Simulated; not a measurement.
# AlClH5PSi: single points with varied inputs

Aim: run AlClH5PSi under a spread of inputs, and see what each costs and gives.

Computed with an electronic-structure code, Gaussian basis. Level: the settings change from run to run.

### 1 The relaxed structure

The structure was relaxed beforehand with PBE0-D4 in a triple-zeta def2 set.

SMILES `P[SiH2][AlH][Cl]`, 9 atoms, charge 0, spin multiplicity 1.

Atoms are counted from 1 here; the program's logs count them from 0.

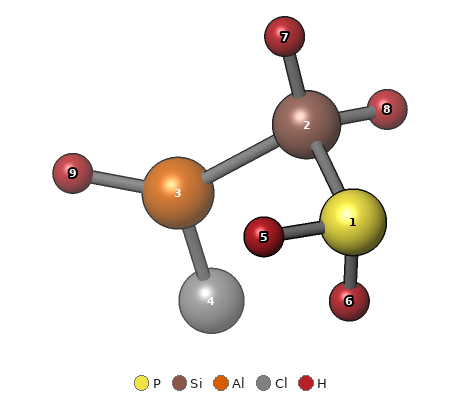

The structure; phosphorus yellow, silicon brown, aluminium orange, chlorine grey, hydrogen red; atoms are numbered from 1 in the order of the file.

### 2 B2PLYP/6-31G*

The input, in.yaml:

```yaml
crystal:
  periodic: [false, false, false]
  atoms:
    - {symbol: P, position_ang: [-1.571038, 1.428170, 0.034674]}
    - {symbol: Si, position_ang: [-0.246642, -0.109068, 1.061321]}
    - {symbol: Al, position_ang: [1.395418, -0.908098, -0.543557]}
    - {symbol: Cl, position_ang: [0.655344, -2.229749, -2.006329]}
    - {symbol: H, position_ang: [-0.488359, 2.172904, -0.509469]}
    - {symbol: H, position_ang: [-1.743412, 0.656601, -1.146911]}
    - {symbol: H, position_ang: [0.343318, 0.570327, 2.249061]}
    - {symbol: H, position_ang: [-1.154128, -1.184753, 1.548210]}
    - {symbol: H, position_ang: [2.897900, -0.442632, -0.704301]}
basis:
  gaussian: {orbitals: "6-31G*"}
hamiltonian: {xc: {name: B2PLYP}}
```

The run is started by

```sh
$ dft run in.yaml --threads 2 --pin off --events-out ev --progress --plain --max-ram 4352MiB
```

What it wrote:

```text
Functional definition: B2PLYP
  name "B2PLYP"
  cite "Grimme, J. Chem. Phys. 124, 034108 (2006) doi:10.1063/1.2148954"
  cite "Becke, Phys. Rev. A 38, 3098 (1988) doi:10.1103/PhysRevA.38.3098"
  cite "Lee, Yang & Parr, Phys. Rev. B 37, 785 (1988) doi:10.1103/PhysRevB.37.785"
  parameter a = 0.53
  parameter c = 0.27
  exchange = (1 - a)*b88_x + a*exact_x
  correlation = (1 - c)*lyp_c + c*(mp2_os + mp2_ss)
819 factors; integrals over basis functions are off by at most 7.3e-4 eV
mean field evaluation 1: about -36347.6127 eV, gradient 1.5e1 eV
mean field evaluation 2: about -36347.9345 eV, gradient 1.5e1 eV
mean field evaluation 4: about -36348.7569 eV, gradient 1.2e0 eV
mean field evaluation 8: about -36348.7660 eV, gradient 1.5e-2 eV
mean field evaluation 16: about -36348.7660 eV, gradient 1.7e-5 eV
mean field -36348.76597654 eV, -1335.7925115594 hartree, gradient 3.8e-6 eV, S^2 0.000000; 0 other end points of the search recorded, 0 dependent functions left out
20 core orbitals not correlated: weight in the atoms' cores, before any rotation towards them, 1.000 or more for the frozen orbitals, at most 0.000 for the correlated occupied ones
reference -36348.76616425 eV, -1335.7925184576 hartree; 12, 12 occupied and 54, 54 virtual orbitals, 819 factors
second order -12.22471199 eV of doubles, -0.00000000 eV of singles
Total energy: -36352.06683649 eV, -1335.9138159250 hartree
```

Wall time 1.1 s (2 threads of AMD EPYC 9B45, shared host).

### 3 RPBE/def2-TZVP

This run has charge +1, multiplicity 2, atoms shaken by 0.03 Å, D4 dispersion.

The input, in.yaml:

```yaml
crystal:
  periodic: [false, false, false]
  atoms:
    - {symbol: P, position_ang: [-1.609727, 1.424277, -0.020032]}
    - {symbol: Si, position_ang: [-0.219238, -0.089084, 1.111408]}
    - {symbol: Al, position_ang: [1.385016, -0.916187, -0.530245]}
    - {symbol: Cl, position_ang: [0.618798, -2.215356, -1.923308]}
    - {symbol: H, position_ang: [-0.516747, 2.159762, -0.492014]}
    - {symbol: H, position_ang: [-1.761608, 0.673133, -1.191129]}
    - {symbol: H, position_ang: [0.366116, 0.569960, 2.229590]}
    - {symbol: H, position_ang: [-1.150767, -1.148683, 1.559041]}
    - {symbol: H, position_ang: [2.876464, -0.457557, -0.709070]}
basis:
  gaussian: {orbitals: def2-TZVP}
total_charge: 1
magnetization: {spin_polarized: true, initial_magnetization: 1}
hamiltonian: {xc: {name: RPBE}, dispersion: d4}
output: {forces: true}
```

Launched as before.

What it wrote (excerpt; [...] marks lines left out):

```text
Functional definition: RPBE
  name "RPBE"
  cite "Hammer, Hansen & Nørskov, Phys. Rev. B 59, 7413 (1999) doi:10.1103/PhysRevB.59.7413"
  cite "Perdew, Burke & Ernzerhof, Phys. Rev. Lett. 77, 3865 (1996) doi:10.1103/PhysRevLett.77.3865"
[...]
1257 factors; their error is unknown
[...]
mean field -36358.31352037 eV, -1336.1433773237 hartree, gradient 5.8e-5 eV, S^2 0.757094; 3 other end points of the search recorded, 0 dependent functions left out
[...]
reference -36358.31357049 eV, -1336.1433791656 hartree; 32, 31 occupied and 146, 147 virtual orbitals, 1257 factors
Total energy: -36358.93479722 eV, -1336.1662088266 hartree
Atom 0 at    -1.609727     1.424277    -0.020032 Å, force     1.034545    -0.873743     0.710176 eV/Å
Atom 1 at    -0.219238    -0.089084     1.111408 Å, force    -2.080551     0.261679    -0.206839 eV/Å
Atom 2 at     1.385016    -0.916187    -0.530245 Å, force     0.613920    -0.063014    -0.729585 eV/Å
Atom 3 at     0.618798    -2.215356    -1.923308 Å, force    -0.404845    -0.373803    -0.241653 eV/Å
Atom 4 at    -0.516747     2.159762    -0.492014 Å, force     0.198266     0.764672    -0.295717 eV/Å
Atom 5 at    -1.761608     0.673133    -1.191129 Å, force    -0.382507    -0.225123    -0.549454 eV/Å
Atom 6 at     0.366116     0.569960     2.229590 Å, force     0.719007     0.648364     1.005457 eV/Å
Atom 7 at    -1.150767    -1.148683     1.559041 Å, force     0.052009    -0.379947     0.032508 eV/Å
Atom 8 at     2.876464    -0.457557    -0.709070 Å, force     0.250155     0.240916     0.275107 eV/Å
Dipole moment:    -0.021868     0.561158     0.422900 e Å
```

Wall time 2.7 s (2 threads of AMD EPYC 9B45, shared host).

Largest force 2.107 eV/Å, ⟨S²⟩ 0.757.

### 4 SVWN5/aug-pcseg-2

This run has charge -1, multiplicity 2, coordinates scaled by 1.25.

The input, in.yaml:

```yaml
crystal:
  periodic: [false, false, false]
  atoms:
    - {symbol: P, position_ang: [-1.963798, 1.785213, 0.043343]}
    - {symbol: Si, position_ang: [-0.308302, -0.136335, 1.326651]}
    - {symbol: Al, position_ang: [1.744272, -1.135123, -0.679446]}
    - {symbol: Cl, position_ang: [0.819181, -2.787187, -2.507911]}
    - {symbol: H, position_ang: [-0.610449, 2.716129, -0.636836]}
    - {symbol: H, position_ang: [-2.179265, 0.820751, -1.433638]}
    - {symbol: H, position_ang: [0.429147, 0.712908, 2.811327]}
    - {symbol: H, position_ang: [-1.442660, -1.480941, 1.935263]}
    - {symbol: H, position_ang: [3.622375, -0.553290, -0.880376]}
basis:
  gaussian: {orbitals: aug-pcseg-2}
total_charge: -1
magnetization: {spin_polarized: true, initial_magnetization: 1}
hamiltonian: {xc: {name: SVWN5}}
output: {forces: true}
```

The command is unchanged.

What it wrote (excerpt; [...] marks lines left out):

```text
Functional definition: SVWN5
  name "SVWN5"
  cite "Dirac, Proc. Camb. Phil. Soc. 26, 376 (1930) doi:10.1017/S0305004100016108"
  cite "Slater, Phys. Rev. 81, 385 (1951) doi:10.1103/PhysRev.81.385"
  cite "Vosko, Wilk & Nusair, Can. J. Phys. 58, 1200 (1980) doi:10.1139/p80-159"
[...]
1595 factors; their error is unknown
[...]
mean field -36231.90615983 eV, -1331.4979925057 hartree, gradient 3.5e-5 eV, S^2 0.752731; 6 other end points of the search recorded, 0 dependent functions left out
[...]
reference -36231.90624990 eV, -1331.4979958156 hartree; 33, 32 occupied and 282, 283 virtual orbitals, 1595 factors
Total energy: -36231.90624990 eV, -1331.4979958156 hartree
Atom 0 at    -1.963798     1.785213     0.043343 Å, force     2.300101    -0.829456    -2.597749 eV/Å
Atom 1 at    -0.308302    -0.136335     1.326651 Å, force    -0.422388     0.155435     0.502889 eV/Å
Atom 2 at     1.744272    -1.135123    -0.679446 Å, force     0.172514    -0.631233    -0.335707 eV/Å
Atom 3 at     0.819181    -2.787187    -2.507911 Å, force     0.641481     1.063490     1.001999 eV/Å
Atom 4 at    -0.610449     2.716129    -0.636836 Å, force    -2.163430    -1.715726     1.077199 eV/Å
Atom 5 at    -2.179265     0.820751    -1.433638 Å, force     0.565482     1.573958     2.479936 eV/Å
Atom 6 at     0.429147     0.712908     2.811327 Å, force    -1.061544    -1.025645    -1.558844 eV/Å
Atom 7 at    -1.442660    -1.480941     1.935263 Å, force     1.317966     1.742618    -0.542622 eV/Å
Atom 8 at     3.622375    -0.553290    -0.880376 Å, force    -1.350184    -0.333441    -0.027101 eV/Å
Dipole moment:    -0.137345     0.258045     0.111984 e Å
```

Wall time 5.5 s (2 threads of AMD EPYC 9B45, shared host); peak memory 0.82 GiB.

Largest force 3.567 eV/Å, ⟨S²⟩ 0.753.

### 5 SVWN5/cc-pVTZ

Set apart from the defaults: unrestricted orbitals, high accuracy.

The input, in.yaml:

```yaml
crystal:
  periodic: [false, false, false]
  atoms:
    - {symbol: P, position_ang: [-1.571038, 1.428170, 0.034674]}
    - {symbol: Si, position_ang: [-0.246642, -0.109068, 1.061321]}
    - {symbol: Al, position_ang: [1.395418, -0.908098, -0.543557]}
    - {symbol: Cl, position_ang: [0.655344, -2.229749, -2.006329]}
    - {symbol: H, position_ang: [-0.488359, 2.172904, -0.509469]}
    - {symbol: H, position_ang: [-1.743412, 0.656601, -1.146911]}
    - {symbol: H, position_ang: [0.343318, 0.570327, 2.249061]}
    - {symbol: H, position_ang: [-1.154128, -1.184753, 1.548210]}
    - {symbol: H, position_ang: [2.897900, -0.442632, -0.704301]}
basis:
  gaussian: {orbitals: cc-pVTZ}
magnetization: {spin_polarized: true, initial_magnetization: 0}
hamiltonian: {xc: {name: SVWN5}}
accuracy: high
output: {forces: true}
```

Launched as before.

What it wrote (excerpt; [...] marks lines left out):

```text
Functional definition: SVWN5
  name "SVWN5"
  cite "Dirac, Proc. Camb. Phil. Soc. 26, 376 (1930) doi:10.1017/S0305004100016108"
  cite "Slater, Phys. Rev. 81, 385 (1951) doi:10.1103/PhysRev.81.385"
  cite "Vosko, Wilk & Nusair, Can. J. Phys. 58, 1200 (1980) doi:10.1139/p80-159"
[...]
3582 factors; integrals over basis functions are off by at most 3.5e-9 eV
[...]
mean field -36235.01289179 eV, -1331.6121627995 hartree, gradient 9.0e-8 eV, S^2 0.000000; 0 other end points of the search recorded, 0 dependent functions left out
[...]
reference -36235.01289593 eV, -1331.6121629517 hartree; 32, 32 occupied and 174, 174 virtual orbitals, 3582 factors
Total energy: -36235.01289593 eV, -1331.6121629517 hartree
Atom 0 at    -1.571038     1.428170     0.034674 Å, force    -0.183005    -0.006857     0.404192 eV/Å
Atom 1 at    -0.246642    -0.109068     1.061321 Å, force     0.129399     0.002442    -0.357673 eV/Å
Atom 2 at     1.395418    -0.908098    -0.543557 Å, force    -0.237004     0.032313     0.160914 eV/Å
Atom 3 at     0.655344    -2.229749    -2.006329 Å, force    -0.005978     0.002278    -0.009049 eV/Å
Atom 4 at    -0.488359     2.172904    -0.509469 Å, force     0.209869     0.107429    -0.126108 eV/Å
Atom 5 at    -1.743412     0.656601    -1.146911 Å, force     0.011100    -0.147114    -0.235951 eV/Å
Atom 6 at     0.343318     0.570327     2.249061 Å, force     0.063201     0.094300     0.145928 eV/Å
Atom 7 at    -1.154128    -1.184753     1.548210 Å, force    -0.130506    -0.122497     0.062861 eV/Å
Atom 8 at     2.897900    -0.442632    -0.704301 Å, force     0.142923     0.037706    -0.045115 eV/Å
Dipole moment:     0.129292     0.128345     0.148326 e Å
```

Wall time 7.5 s (2 threads of AMD EPYC 9B45, shared host); peak memory 1.1 GiB.

Largest force 0.444 eV/Å, dipole 1.13 D, ⟨S²⟩ 0.000.

### 6 PBE0-DH/pcseg-2

This run has the search for lower states set to off.

Edit in.yaml of step 5 so:

```diff
@@ -13,6 +13,4 @@
 basis:
-  gaussian: {orbitals: cc-pVTZ}
-magnetization: {spin_polarized: true, initial_magnetization: 0}
-hamiltonian: {xc: {name: SVWN5}}
-accuracy: high
-output: {forces: true}
+  gaussian: {orbitals: pcseg-2}
+hamiltonian: {xc: {name: PBE0-DH}}
+scf: {lower_state_search: off}
```

Same command.

What it wrote (excerpt; [...] marks lines left out):

```text
Functional definition: PBE0-DH
  name "PBE0-DH"
  cite "Brémond & Adamo, J. Chem. Phys. 135, 024106 (2011) doi:10.1063/1.3604569"
  cite "Perdew, Burke & Ernzerhof, Phys. Rev. Lett. 77, 3865 (1996) doi:10.1103/PhysRevLett.77.3865"
[...]
1266 factors; integrals over basis functions are off by at most 9.9e-4 eV
[...]
mean field -36352.01495283 eV, -1335.9119092359 hartree, gradient 6.3e-6 eV, S^2 0.000000; 0 other end points of the search recorded, 0 dependent functions left out
20 core orbitals not correlated: weight in the atoms' cores, before any rotation towards them, 1.000 or more for the frozen orbitals, at most 0.000 for the correlated occupied ones
reference -36352.01498220 eV, -1335.9119103150 hartree; 12, 12 occupied and 174, 174 virtual orbitals, 1266 factors
second order -17.60654748 eV of doubles, -0.00000000 eV of singles
Total energy: -36354.21580063 eV, -1335.9927889007 hartree
Checks for a lower state left out: stability, starts, cluster_reference, orbital_swaps, neighbouring_geometries, increment
```

It took 1.6 s on 2 threads of AMD EPYC 9B45, shared host.

(Continued in part 2 of 2.)
